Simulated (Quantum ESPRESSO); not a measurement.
# 1T-SnS₂ monolayer: simulated valence spectra at two photon energies

1T-SnS₂ monolayer, with a = 3.586 Å in the plane. Calculated in Quantum ESPRESSO with the LDA functional (a plane-wave cutoff of 544 eV and 12 × 12 × 1 k-points). Each shell's density of states is weighted with its atomic cross section and its angular factor (unpolarised light, analyser at 45°) and broadened (Gaussian of 0.45 eV, Lorentzian of 0.05 eV growing by 0.05 eV per eV of depth). Atoms further below the surface count less.

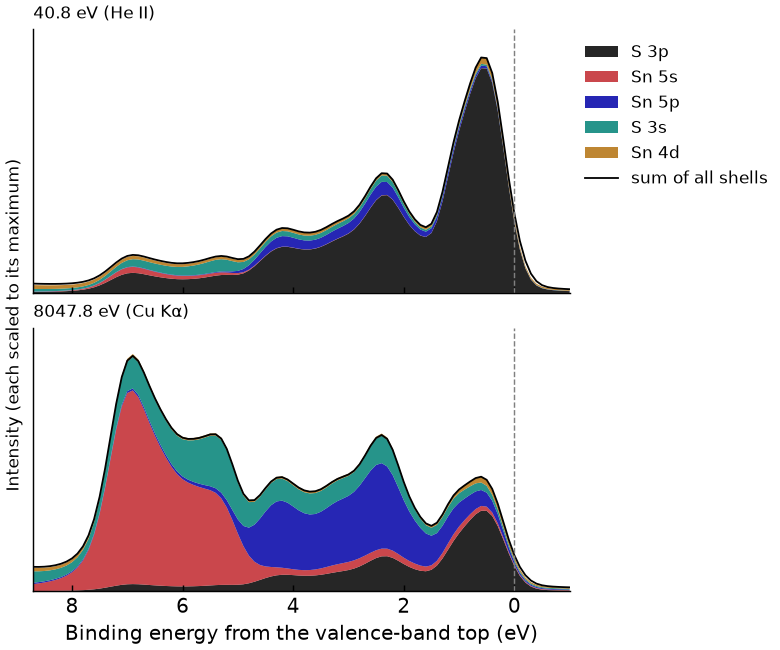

At 40.8 eV the plotted intensity is mainly S 3p (80 %). At 8047.8 eV the plotted intensity is a mix of Sn 5s (38 %), Sn 5p (24 %) and S 3s (19 %). The share of Sn 5s grows the most on going to the higher photon energy. Between 40.8 and 8047.8 eV the cross section per electron falls by a factor of 160000 for S 3p and of 2000 for Sn 5s. Other strong lines lie outside the plot: S 3s at 11.3 eV (with 8047.8 eV photons) and Sn 4d at 20.7 eV. Measured levels of such inner shells lie deeper. Spin–orbit coupling, left out here, splits the Sn 4d line.

Kohn–Sham levels stand in for ionisation energies here, which is an approximation. The run has no spin–orbit coupling, which matters for Sn.

Measured cost of this study's runs, whether or not they are used above (LDA, SnS2, 3 atoms, k-mesh 12×12×1, cutoff 544.2 eV), all on 4 MPI ranks of Arm Neoverse V2, shared host:

| program | run | wall time |
| --- | --- | --- |
| Quantum ESPRESSO's pw.x | SCF | 21 s |
| Quantum ESPRESSO's projwfc.x | projections | 0.92 s |

Each time is that of one step. Some steps read the files of earlier runs, which need not all be listed here.

[This study's Quantum ESPRESSO runs used version 7.5.]
